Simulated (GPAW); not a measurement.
Two runs for the Br K edge of atom 2 in CsBr (Pm-3m). Run A: GPAW, LDA, full core hole (charged cell), 8-atom cell with 7.4 Å between holes, 3×3×3 k points, dipole transitions, Gaussian full width 2.52 eV up to 4 eV, rising linearly to 3.5 eV at 25 eV. Run B differs in one choice.

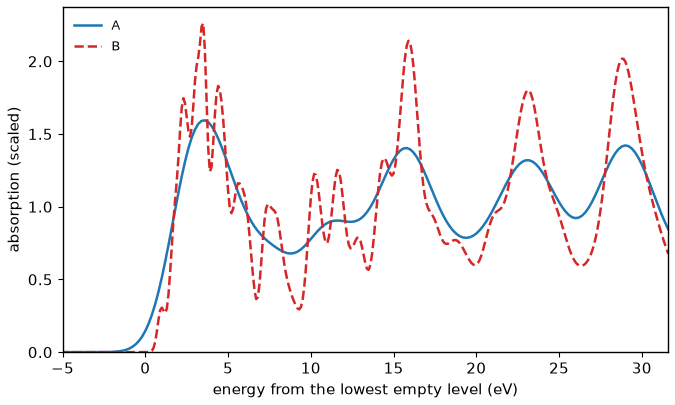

Energy from the lowest empty level; intensity scaled to a mean of 1 over the first 20 eV.

The database entry behind the starting cell differs from later determinations by our own check (0.1 to 0.3 % short, probably kX units), so it need not match the best structure at ambient conditions.

**Question.** What was changed?
a) the size of the supercell
b) the k mesh of the spectrum
c) the broadening
d) the volume of the cell

(c): run B changes the broadening from Gaussian full width 2.52 eV up to 4 eV, rising linearly to 3.5 eV at 25 eV to Gaussian full width 0.5 eV up to 4 eV, rising linearly to 1.5 eV at 25 eV. The scaled spectrum changes by 26 % r.m.s. The highest intensity below 24 eV goes from 3.6 eV (1.59) to 3.5 eV (2.26). Other settings could leave a like mark; this is the one that was changed.

Measured cost of the runs behind these results (GPAW, LDA, CsBr, cutoff 430 eV), all on 4 MPI ranks of Arm Neoverse V2, shared host:

| run | atoms | k-mesh | spectrum's k-mesh | empty bands | core hole | runs | wall time |
| --- | --- | --- | --- | --- | --- | --- | --- |
| SCF | 2 | 6×6×6 | – | – | – | 1 | 3.3 s |
| core-level spectrum | 8 | 3×3×3 | 3×3×3 | 190 | FCH | 2 | 74 to 75 s each |

[Hosts, paths, dates, database ids (printed as entryN), source tags and the programs' standing remarks are cut or masked in the printed files.]

[Lists of maxima count a maximum above −3 eV only where it reaches 4 % of the highest in the window and stands out from its surroundings by 2 % of it (1.5 % where it reaches 55 %); shoulders and weaker maxima are passed over, and of the rest the first, up to two pre-edge ones and the few strongest are named.]
